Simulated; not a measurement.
# Phonon dispersion of BeS

BeS in the cubic space group F4̄3m, with a = 4.796 Å. The plot shows phonons computed with LDA by linear response on a 3 × 3 × 3 mesh of wavevectors, at the computed lattice constants. Acoustic and optical branches have colours of their own. The density of states beside it is slightly smoothed.

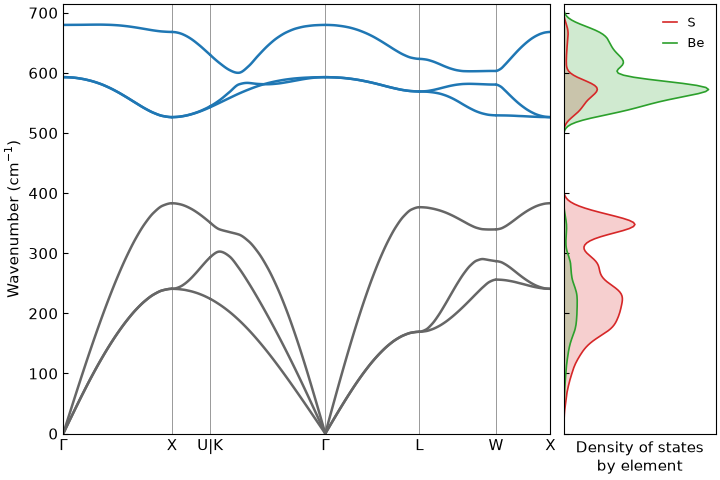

## Questions

1. Which of the acoustic branches coincide along a line from Γ?
2. What is the highest frequency on the path, in cm⁻¹ and in meV?
3. What do the slopes of the acoustic branches at Γ tell?
4. How many atoms does the primitive cell hold, judging by the number of branches?

## Answers

1. Along Γ–X, for example, the two lowest branches coincide: they are the transverse acoustic pair, which reaches 241 cm⁻¹ at X.
2. 680 cm⁻¹, which is 84.3 meV.
3. The slopes of the acoustic branches next to Γ give speeds of sound towards X of 5.4 km/s for the two transverse waves and 8.2 km/s for the longitudinal one.
4. Two: there are 6 branches, three for each atom.

S has most of the kinetic energy under the gap (about 85 %), Be over it (about 85 %). Close to Γ the long-range electric field of the longitudinal optical vibrations matters: towards X the highest mode starts at 680 cm⁻¹, while without that field no zone-centre mode would lie above 593 cm⁻¹.

Measured cost: 12 s on 2 threads of AMD EPYC 9R45 (Zen 5), shared host (DFPT phonons, LDA, BeS, 2 atoms, k-mesh 9×9×9, cutoff 420 eV, q-mesh 3×3×3).
